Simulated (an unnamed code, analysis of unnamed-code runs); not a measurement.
# SiO2 (P3_121): V_O, q = 0

How does the lattice of SiO2 (P3_121) respond to V_O at charge 0, and which states lie at the filling edge? The model is a cell of 72 host atoms with 1 O taken out.

Program: the unnamed code. Level of theory: plane-wave PAW DFT, PBE; relaxation and single points of a defect supercell. Results are calculated unless marked as measured.

### Step 1. Starting point

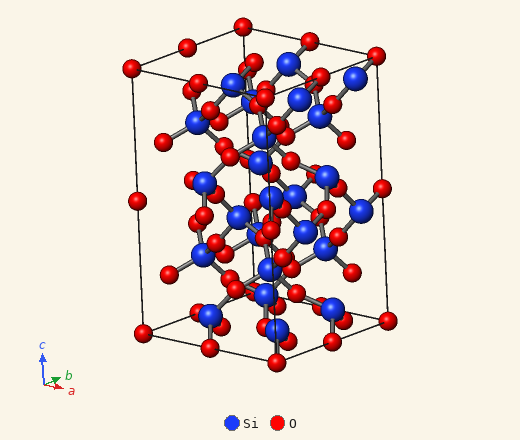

Start, viewed from a free direction; silicon blue, oxygen red. Bonds to atoms that aren't drawn are left out. Some periodic images of atoms are drawn too.

The cell holds 71 atoms: 24 Si and 47 O. Cell: a = 10.042 Å, b = 10.042 Å, c = 11.019 Å, α = 90.0°, β = 90.0°, γ = 120.0°. It derives from SiO2 (space group P3_121). Nearest the centre at fractional (0.293, 0.421, 0.564): Si10 at 1.63 Å, Si29 at 1.63 Å, O9 at 2.63 Å, O34 at 2.65 Å, O33 at 2.65 Å, O15 at 2.65 Å, O4 at 2.68 Å, O14 at 2.68 Å.

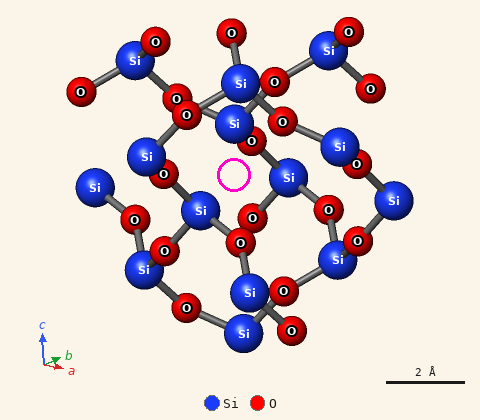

The atoms within 5 Å of the centre. A ring marks the centre wherever it is empty.

Known beforehand: the electronic dielectric constant, (2.49, 2.49, 2.52), and the static one, (4.64, 4.64, 4.86), computed on the host (DFPT, PBEsol, on the r2SCAN cell), and a cell off the functional's own equilibrium shifts the ionic part.

The cell's shortest repeat is 10.0 Å.

### Step 2. Relaxing the atoms, PBE

Each atom starts 0.05 Å or so off its site in a random direction. Forces are taken at the zone centre alone.

The input, q0.relax_smeared/input.yaml:

```yaml
crystal:
  lattice:
    - [10.04161212, 0.0, 0.0]
    - [-5.02080606, 8.69629119, 0.0]
    - [0.0, 0.0, 11.01850023]
  atoms:
    - { symbol: Si, position: [0.26176461, 0.26176461, 0.0] }
    - { symbol: Si, position: [0.0, 0.23823539, 0.33333333] }
    - { symbol: Si, position: [0.23823539, 0.0, 0.16666667] }
    - { symbol: O, position: [0.1279374, 0.20722399, 0.39723509] }
    - { symbol: O, position: [0.29277601, 0.42071341, 0.06390176] }
    - { symbol: O, position: [0.07928659, 0.3720626, 0.23056842] }
    - { symbol: O, position: [0.20722399, 0.1279374, 0.10276491] }
    - { symbol: O, position: [0.3720626, 0.07928659, 0.26943158] }
    - { symbol: O, position: [0.42071341, 0.29277601, 0.43609824] }
    - { symbol: Si, position: [0.26176461, 0.26176461, 0.5] }
    - { symbol: Si, position: [0.0, 0.23823539, 0.83333333] }
    - { symbol: Si, position: [0.23823539, 0.0, 0.66666667] }
    - { symbol: O, position: [0.1279374, 0.20722399, 0.89723509] }
    - { symbol: O, position: [0.07928659, 0.3720626, 0.73056842] }
    - { symbol: O, position: [0.20722399, 0.1279374, 0.60276491] }
    - { symbol: O, position: [0.3720626, 0.07928659, 0.76943158] }
    - { symbol: O, position: [0.42071341, 0.29277601, 0.93609824] }
    - { symbol: Si, position: [0.26176461, 0.76176461, 0.0] }
    - { symbol: Si, position: [0.0, 0.73823539, 0.33333333] }
    - { symbol: Si, position: [0.23823539, 0.5, 0.16666667] }
    - { symbol: O, position: [0.1279374, 0.70722399, 0.39723509] }
    - { symbol: O, position: [0.29277601, 0.92071341, 0.06390176] }
    - { symbol: O, position: [0.07928659, 0.8720626, 0.23056842] }
    - { symbol: O, position: [0.20722399, 0.6279374, 0.10276491] }
    - { symbol: O, position: [0.3720626, 0.57928659, 0.26943158] }
    - { symbol: O, position: [0.42071341, 0.79277601, 0.43609824] }
    - { symbol: Si, position: [0.26176461, 0.76176461, 0.5] }
    - { symbol: Si, position: [0.0, 0.73823539, 0.83333333] }
    - { symbol: Si, position: [0.23823539, 0.5, 0.66666667] }
    - { symbol: O, position: [0.1279374, 0.70722399, 0.89723509] }
    - { symbol: O, position: [0.29277601, 0.92071341, 0.56390176] }
    - { symbol: O, position: [0.07928659, 0.8720626, 0.73056842] }
    - { symbol: O, position: [0.20722399, 0.6279374, 0.60276491] }
    - { symbol: O, position: [0.3720626, 0.57928659, 0.76943158] }
    - { symbol: O, position: [0.42071341, 0.79277601, 0.93609824] }
    - { symbol: Si, position: [0.76176461, 0.26176461, 0.0] }
    - { symbol: Si, position: [0.5, 0.23823539, 0.33333333] }
    - { symbol: Si, position: [0.73823539, 0.0, 0.16666667] }
    - { symbol: O, position: [0.6279374, 0.20722399, 0.39723509] }
    - { symbol: O, position: [0.79277601, 0.42071341, 0.06390176] }
    - { symbol: O, position: [0.57928659, 0.3720626, 0.23056842] }
    - { symbol: O, position: [0.70722399, 0.1279374, 0.10276491] }
    - { symbol: O, position: [0.8720626, 0.07928659, 0.26943158] }
    - { symbol: O, position: [0.92071341, 0.29277601, 0.43609824] }
    - { symbol: Si, position: [0.76176461, 0.26176461, 0.5] }
    - { symbol: Si, position: [0.5, 0.23823539, 0.83333333] }
    - { symbol: Si, position: [0.73823539, 0.0, 0.66666667] }
    - { symbol: O, position: [0.6279374, 0.20722399, 0.89723509] }
    - { symbol: O, position: [0.79277601, 0.42071341, 0.56390176] }
    - { symbol: O, position: [0.57928659, 0.3720626, 0.73056842] }
    - { symbol: O, position: [0.70722399, 0.1279374, 0.60276491] }
    - { symbol: O, position: [0.8720626, 0.07928659, 0.76943158] }
    - { symbol: O, position: [0.92071341, 0.29277601, 0.93609824] }
    - { symbol: Si, position: [0.76176461, 0.76176461, 0.0] }
    - { symbol: Si, position: [0.5, 0.73823539, 0.33333333] }
    - { symbol: Si, position: [0.73823539, 0.5, 0.16666667] }
    - { symbol: O, position: [0.6279374, 0.70722399, 0.39723509] }
    - { symbol: O, position: [0.79277601, 0.92071341, 0.06390176] }
    - { symbol: O, position: [0.57928659, 0.8720626, 0.23056842] }
    - { symbol: O, position: [0.70722399, 0.6279374, 0.10276491] }
    - { symbol: O, position: [0.8720626, 0.57928659, 0.26943158] }
    - { symbol: O, position: [0.92071341, 0.79277601, 0.43609824] }
    - { symbol: Si, position: [0.76176461, 0.76176461, 0.5] }
    - { symbol: Si, position: [0.5, 0.73823539, 0.83333333] }
    - { symbol: Si, position: [0.73823539, 0.5, 0.66666667] }
    - { symbol: O, position: [0.6279374, 0.70722399, 0.89723509] }
    - { symbol: O, position: [0.79277601, 0.92071341, 0.56390176] }
    - { symbol: O, position: [0.57928659, 0.8720626, 0.73056842] }
    - { symbol: O, position: [0.70722399, 0.6279374, 0.60276491] }
    - { symbol: O, position: [0.8720626, 0.57928659, 0.76943158] }
    - { symbol: O, position: [0.92071341, 0.79277601, 0.93609824] }
  host:
    repeats: [2, 2, 2]
    atoms:
      - { symbol: Si, position: [0.52352922, 0.52352922, 0.0] }
      - { symbol: Si, position: [0.0, 0.47647078, 0.66666667] }
      # ... 7 more atoms of the perfect host
basis:
  ecutwfc: 420
  xc_grid: 2
hamiltonian:
  xc: pbe
  pseudopotentials: { kind: paw, paw: { folder: soft_1 } }
kpoints:
  mp_grid: { grid: [1, 1, 1] }
scf:
  occupations: { method: fermi_dirac, width: 0.01 }
  max_iter: 60
output:
  forces: true
  charged_corrections:
    epsilon: [2.49, 2.49, 2.52]
    static_epsilon: [4.64, 4.64, 4.86]
    defect_position: [0.292776, 0.420713, 0.563902]
relax:
  f_tol: 0.01
  max_steps: 80
  random_displacement: { amplitude: 0.05, seed: 6546 }
checkpoint:
  write: "../q0.relax_smeared.run"
  compress: false
  write_wavefunctions: true
  write_every: 100000
```

The run is started by

```
dft run input.yaml --threads 4 --pin off --max-ram 11304MiB --backend cpu --events-out ev --progress --plain --runs-dir out
```

Numbers of over 12 decimals in the logs are rounded to 6 here.

Log:

```text
[... repeated set-up lines and file paths are left out, and long positions are rounded to six places ...]
Engine: dft, aarch64-unknown-linux-gnu
Pseudopotentials: kind: paw
Pseudopotential: Si, paw, valence charge 4, recommended cutoff 420 eV (normal), soft_1/Si.paw
Pseudopotential: O, paw, valence charge 6, recommended cutoff 420 eV (normal), soft_1/O.paw
Functional definition: PBE
  parameter kappa = 0.804
  parameter beta = 0.066725
  exchange = pbe_x(kappa = kappa, mu = beta*pi^2/3)
  correlation = pbe_c(beta = beta)
Crystal: 71 atoms, lattice volume = 962.188 Å³
Basis set: ecut = 420 eV, 18793 PW (Γ), exchange–correlation on 144×144×150 points (8 copies of the dense FFT grid, shifted against one another)
Bands: 260, of which v1, the nominal top of the filled ones, is band 189 counted from 1 (188 counted from 0)
Symmetry: 1 space group operations
k-points: 1
Non-local potential: Si, projectors of the file, l = 0: 2, l = 1: 2, l = 2: 1
Non-local potential: O, projectors of the file, l = 0: 2, l = 1: 2, l = 2: 1
PAW form: soft (Blöchl's): semilocal exchange-correlation on the pseudo side does not see the compensation charge
PAW one-centre angular grid: Si, 110 points (default); XC on 64 Gauss nodes
PAW one-centre angular grid: O, 110 points (default); XC on 64 Gauss nodes
Initial density: superposition of atomic densities (chi_scale 0.1, normalization cell, long waves kept (reshape's long-wave potential 0.19 eV rms))
Initial wavefunctions: pseudopotential atomic-orbital guess
Functional: x = pbe(κ = 0.804, μ = 0.219515), c = pbe(β = 0.066725)
SCF iter   1: F=—  HF=-42043.280208 eV  |F-HF|=—  |Δ(HF+E_count)|=         —  Δρ=1.27e-1  dr2=1.41e2  ethr=3.10e-3  ⟨swp⟩=6.0  Hψ=1156  notcnv=0  defer=37
preconditioner: auto → Resta (q_TF=auto, 2.335 Å⁻¹)  ε∞=2.7  [insulator: Δε(μ)=3.824 eV  Ē_g=17.657 eV  σ=0.010 eV  W_gap=1.00  n_scr=212 (ndim 8)  ℏωp=23.3 eV  f_vac=0.014  D(μ)=0.00/eV (n_scr^D=0)  ε∞_Penn≈2.7]
SCF iter   2: F=—  HF=-42004.984918 eV  |F-HF|=—  |Δ(HF+E_count)|=    3.83e1  Δρ=4.29e-2  dr2=7.45e0  ethr=3.10e-3  ⟨swp⟩=4.0  Hψ=624  notcnv=0  defer=67
SCF iter   3: F=—  HF=-42004.523290 eV  |F-HF|=—  |Δ(HF+E_count)|=   4.62e-1  Δρ=2.12e-2  dr2=2.40e0  ethr=1.97e-3  ⟨swp⟩=2.0  Hψ=303  notcnv=0  defer=67
SCF iter   4: F=—  HF=-42004.670117 eV  |F-HF|=—  |Δ(HF+E_count)|=   1.47e-1  Δρ=3.18e-3  dr2=7.59e-2  ethr=6.35e-4  ⟨swp⟩=4.0  Hψ=388  notcnv=0  defer=67
SCF iter   5: F=—  HF=-42004.680898 eV  |F-HF|=—  |Δ(HF+E_count)|=   1.08e-2  Δρ=1.28e-3  dr2=1.28e-2  ethr=2.01e-5  ⟨swp⟩=3.0  Hψ=462  notcnv=0  defer=67
SCF iter   6: F=—  HF=-42004.692605 eV  |F-HF|=—  |Δ(HF+E_count)|=   1.17e-2  Δρ=3.84e-4  dr2=1.29e-3  ethr=3.39e-6  ⟨swp⟩=2.0  Hψ=352  notcnv=0  defer=67
SCF iter   7: F=—  HF=-42004.693668 eV  |F-HF|=—  |Δ(HF+E_count)|=   1.06e-3  Δρ=1.83e-4  dr2=2.56e-4  ethr=3.41e-7  ⟨swp⟩=2.0  Hψ=386  notcnv=0  defer=67
SCF iter   8: F=—  HF=-42004.693716 eV  |F-HF|=—  |Δ(HF+E_count)|=   4.79e-5  Δρ=3.77e-5  dr2=1.30e-5  ethr=6.76e-8  ⟨swp⟩=2.0  Hψ=377  notcnv=0  defer=67
SCF iter   9: F=-42004.693739 eV  HF=-42004.693739 eV  |F-HF|=5.64e-7  |Δ(HF+E_count)|=   2.34e-5  Δρ=1.57e-5  dr2=1.75e-6  ethr=6.61e-10  ⟨swp⟩=5.0  Hψ=960  notcnv=0
SCF 1 converged in 9 iterations: F = -42004.693739 eV  dr2 = 1.75e-6
  greatest PAW one-centre occupation: 0.864 electrons in one spin orbital (limit 2), on the O atom at site 3 (counted from 0), in its partial waves of l = 0
relax step   1: F+E_penalty+E_count = -42004.69373874 eV  Δ(F+E_penalty+E_count) = +0.000e0 eV  max|allowed force component| = 3.653e0 eV/Å  Δτ_max = 0.0000 Å  (9 SCF iters, dr2 threshold 2.50e-6 eV, accepted)
[... the SCF cycles and remarks between the steps are left out from here to the last step ...]
relax step   2: F+E_penalty+E_count = -42006.68649053 eV  Δ(F+E_penalty+E_count) = -1.993e0 eV  max|allowed force component| = 2.192e0 eV/Å  Δτ_max = 0.1858 Å  (6 SCF iters, dr2 threshold 1.00e-4 eV, accepted)
relax step   3: F+E_penalty+E_count = -42007.74479678 eV  Δ(F+E_penalty+E_count) = -1.058e0 eV  max|allowed force component| = 6.220e-1 eV/Å  Δτ_max = 0.2000 Å  (6 SCF iters, dr2 threshold 1.00e-4 eV, accepted)
relax step   4: F+E_penalty+E_count = -42007.90495070 eV  Δ(F+E_penalty+E_count) = -1.602e-1 eV  max|allowed force component| = 1.772e-1 eV/Å  Δτ_max = 0.2000 Å  (7 SCF iters, dr2 threshold 3.12e-5 eV, accepted)
relax step   5: F+E_penalty+E_count = -42007.90193123 eV  Δ(F+E_penalty+E_count) = +3.019e-3 eV  max|allowed force component| = 5.135e-1 eV/Å  Δτ_max = 0.1330 Å  (7 SCF iters, dr2 threshold 2.53e-6 eV, rejected (line search))
relax step   6: F+E_penalty+E_count = -42007.92269788 eV  Δ(F+E_penalty+E_count) = -1.775e-2 eV  max|allowed force component| = 2.724e-2 eV/Å  Δτ_max = 0.0665 Å  (8 SCF iters, accepted)
relax step   7: F+E_penalty+E_count = -42007.92492623 eV  Δ(F+E_penalty+E_count) = -2.228e-3 eV  max|allowed force component| = 1.865e-2 eV/Å  Δτ_max = 0.0452 Å  (8 SCF iters, accepted)
relax step   8: F+E_penalty+E_count = -42007.92517969 eV  Δ(F+E_penalty+E_count) = -2.535e-4 eV  max|allowed force component| = 7.878e-3 eV/Å  Δτ_max = 0.0223 Å  (7 SCF iters, accepted)
SCF iter   1: F=—  HF=-42007.926230 eV  |F-HF|=—  |Δ(HF+E_count)|=         —  Δρ=4.90e-4  dr2=1.61e-3  ethr=4.23e-6  ⟨swp⟩=6.0  Hψ=725  notcnv=0  defer=67
SCF iter   2: F=—  HF=-42007.925854 eV  |F-HF|=—  |Δ(HF+E_count)|=   3.75e-4  Δρ=2.62e-4  dr2=4.55e-4  ethr=4.25e-7  ⟨swp⟩=2.0  Hψ=340  notcnv=0  defer=67
SCF iter   3: F=—  HF=-42007.925747 eV  |F-HF|=—  |Δ(HF+E_count)|=   1.07e-4  Δρ=6.72e-5  dr2=2.74e-5  ethr=1.20e-7  ⟨swp⟩=2.0  Hψ=345  notcnv=0  defer=67
SCF iter   4: F=—  HF=-42007.925197 eV  |F-HF|=—  |Δ(HF+E_count)|=   5.50e-4  Δρ=2.25e-5  dr2=2.64e-6  ethr=7.25e-9  ⟨swp⟩=2.0  Hψ=378  notcnv=0  defer=67
SCF iter   5: F=—  HF=-42007.925198 eV  |F-HF|=—  |Δ(HF+E_count)|=   6.10e-7  Δρ=6.21e-6  dr2=3.04e-7  ethr=6.98e-10  ⟨swp⟩=2.0  Hψ=286  notcnv=0  defer=67
SCF iter   6: F=-42007.925198 eV  HF=-42007.925198 eV  |F-HF|=1.55e-8  |Δ(HF+E_count)|=   1.25e-7  Δρ=2.48e-6  dr2=4.85e-8  ethr=2.65e-11  ⟨swp⟩=5.0  Hψ=824  notcnv=0
SCF 9 converged in 6 iterations: F = -42007.925198 eV  dr2 = 4.85e-8
relax step   9: F+E_penalty+E_count = -42007.92519818 eV  Δ(F+E_penalty+E_count) = -1.849e-5 eV  max|allowed force component| = 8.938e-3 eV/Å  Δτ_max = 0.0105 Å  (6 SCF iters, accepted)
NSCF: frozen V_eff on 1 k-points
the band table was solved once a step of the walk had ended and its energy, with any forces and stress, was formed, with the checks that follow a solve (1243 applications of the Hamiltonian). They found nothing against the state; [...]
SCF converged after 6 iterations
Free energy (F): -42007.925198 eV
Harris-Foulkes:  -42007.925198 eV  (|F-HF|=1.55e-8)
Internal energy: -42007.925198 eV  (E = F + TS)
E sigma→0 (E₀):  -42007.925198 eV
Fermi energy:    4.978014 eV
--- Per-component energies (eV) ---
  E_band       = -1825.316654
  E_kinetic    = 9129.057061
  E_local      = -24055.129470  (includes V_loc(G=0)·N_el)
  E_nonlocal   = 2979.875865
  E_hartree    = 8866.556661
  E_xc         = -4741.450792
  E_vxc        = -5469.414178  (∫ρ·V_xc dr)
  E_paw        = -19978.918721  (= ΣΔE_a)
  E_vpaw       = -2142.854482  (= ΣTr[D̂ρ^β])
  E_aug_tail   = 0.039239  (compensation charges beyond the density's cutoff)
  E_ewald      = -14207.955042
  E_smearing   = -0.000000  (= −TS)
  E_closure    = 0.000000  (closes the sum)
  Σ components = -42007.925198   (vs F -42007.925198, Δ=0.00e0)
--- Forces (eV/Å), atoms counted from 1 ---
  atom   1  Si     0.00079719     0.00103482     0.00046002
  atom   2  Si    -0.00123825    -0.00312129    -0.00475229
  [... 1 atom left out ...]
  atom   4  O     -0.00161641     0.00126512    -0.00004520
  [... 4 atoms left out ...]
  atom   9  O      0.00796146     0.00054056    -0.00710442
  atom  10  Si     0.00440374     0.00098718    -0.00313277
  [... 3 atoms left out ...]
  atom  14  O     -0.00308958    -0.00597794     0.00722353
  atom  15  O      0.00406856    -0.00893809     0.00719841
  [... 9 atoms left out ...]
  atom  25  O     -0.00144539    -0.00116687    -0.00139290
  atom  26  O      0.00055353     0.00035935     0.00021675
  [... 2 atoms left out ...]
  atom  29  Si    -0.00717108     0.00549614     0.00237712
  [... 3 atoms left out ...]
  atom  33  O     -0.00058862     0.00490837    -0.00342653
  atom  34  O      0.00127125     0.00174134     0.00099005
  [... 37 atoms left out ...]
  max |Σ_I F_I| component: 1.11e-5 eV/Å
--- Band table (eV) ---
  k-point 0: bands = ["-17.2936", "-16.8909", "-16.8808", "-16.8535", [... 252 left out ...] "13.3751", "13.4551", "13.4857", "13.5159"]
--- Relaxed structure (9 steps of the walk, 8 accepted, 0 SCFs on fresh bases) ---
  F+E_penalty+E_count = -42007.92519818 eV   max|allowed force component| = 8.938e-3 eV/Å
  atoms:
    - { symbol: Si, position: [0.258274, 0.255226, -0.000888] }
    - { symbol: Si, position: [-0.006213, 0.240886, 0.336464] }
    [... 1 atom left out ...]
    - { symbol: O, position: [0.109526, 0.219047, 0.425939] }
    [... 4 atoms left out ...]
    - { symbol: O, position: [0.406652, 0.320894, 0.430086] }
    - { symbol: Si, position: [0.257283, 0.277664, 0.517426] }
    [... 3 atoms left out ...]
    - { symbol: O, position: [0.084303, 0.364076, 0.722027] }
    - { symbol: O, position: [0.224438, 0.128171, 0.599588] }
    [... 9 atoms left out ...]
    - { symbol: O, position: [0.380800, 0.588770, 0.265653] }
    - { symbol: O, position: [0.423889, 0.807925, 0.425797] }
    [... 2 atoms left out ...]
    - { symbol: Si, position: [0.247400, 0.470067, 0.649728] }
    [... 3 atoms left out ...]
    - { symbol: O, position: [0.222819, 0.595143, 0.572169] }
    - { symbol: O, position: [0.381515, 0.565123, 0.752455] }
    [... 37 atoms left out ...]
```

It took 52 s on 4 threads of Arm Neoverse V1, shared host; peak memory 1 GiB; 3.3 min of CPU time.

The steps of the relaxation:

| step | energy less that of the first step (eV) | largest force component (eV/Å) |
| --- | --- | --- |
| 1 | 0.0000 | 3.6534 |
| 2 | -1.9928 | 2.1918 |
| 3 | -3.0511 | 0.6220 |
| 4 | -3.2112 | 0.1772 |
| 5 | -3.2082 | 0.5135 |
| 6 | -3.2290 | 0.0272 |
| 7 | -3.2312 | 0.0186 |
| 8 | -3.2314 | 0.0079 |
| 9 | -3.2315 | 0.0089 |

Relaxation step 5 was tried and not accepted.

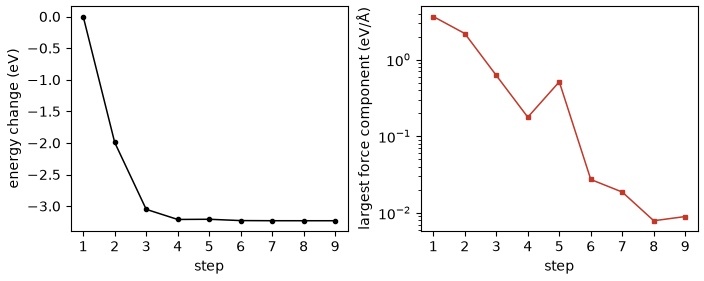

Energy and largest force along the relaxation.

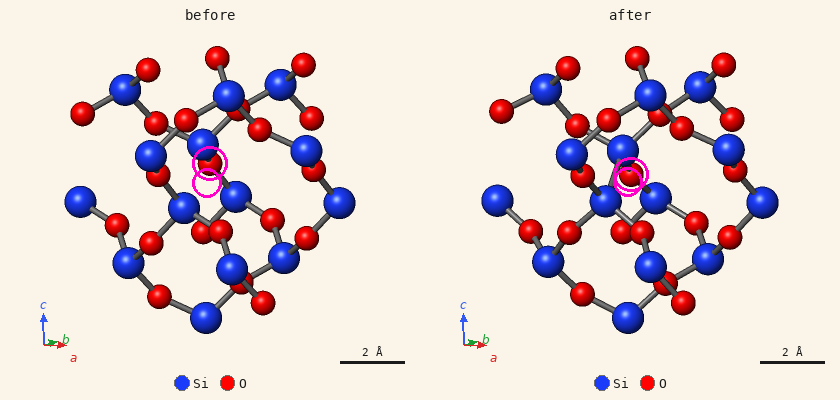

Before and after: the atoms that start within 5 Å of the centre. O33, which moves most, is ringed if it is among them. A ring with no atom in it marks the empty centre.

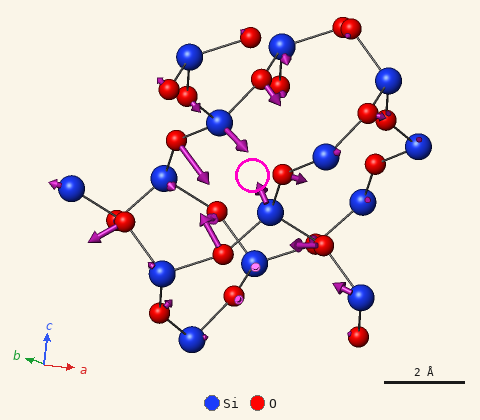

Displacements in the relaxation from the typed sites near the centre, exaggerated, the mean shift taken out; the longest in the cell stands for 0.54 Å. A ring marks the centre wherever it is empty.

The atoms that moved most (Å, from the sites as typed, ahead of the random displacement, the mean shift of all atoms taken out):

| atom | dx | dy | dz | length |
| --- | --- | --- | --- | --- |
| O33 | 0.329 | -0.280 | -0.332 | 0.545 |
| O4 | -0.237 | 0.108 | 0.322 | 0.414 |
| Si29 | 0.250 | -0.256 | -0.181 | 0.401 |
| O39 | -0.326 | 0.012 | 0.231 | 0.400 |
| O9 | -0.275 | 0.249 | -0.061 | 0.376 |
| O44 | -0.288 | -0.036 | -0.207 | 0.356 |
| O31 | 0.012 | -0.270 | 0.176 | 0.323 |
| O34 | 0.174 | -0.118 | -0.181 | 0.278 |

The largest force component ends at 0.0089 eV/Å, within the tolerance of 0.01 eV/Å. The energy fell by 3.23 eV, counted from the randomly displaced start.

The atoms nearest to the centre after the run:

| atom | distance (Å) |
| --- | --- |
| Si29 | 1.254 |
| Si10 | 1.393 |
| O33 | 2.191 |
| O9 | 2.373 |
| O34 | 2.433 |
| O4 | 2.464 |
| O14 | 2.559 |
| O15 | 2.691 |

Among the atoms that came to bonding distance: Si10–Si29 2.46 Å (from 3.12).

(Part 1 of 2 ends here.)

[Logs are printed without paths, hosts, clocks, repeated set-up lines and the standing remarks that a program may print on its own settings, such as how far it seeks lower states.]

[Hosts, paths, dates, database ids (printed as entryN), source tags and the programs' standing remarks are cut or masked in the printed files.]

[A defect's name tells the site on which it was built; relaxed atoms can leave that site.]

[For some hosts the program warned that the k-mesh of the response run may be too coarse for force constants and the static dielectric constant; such warnings are not shown here.]
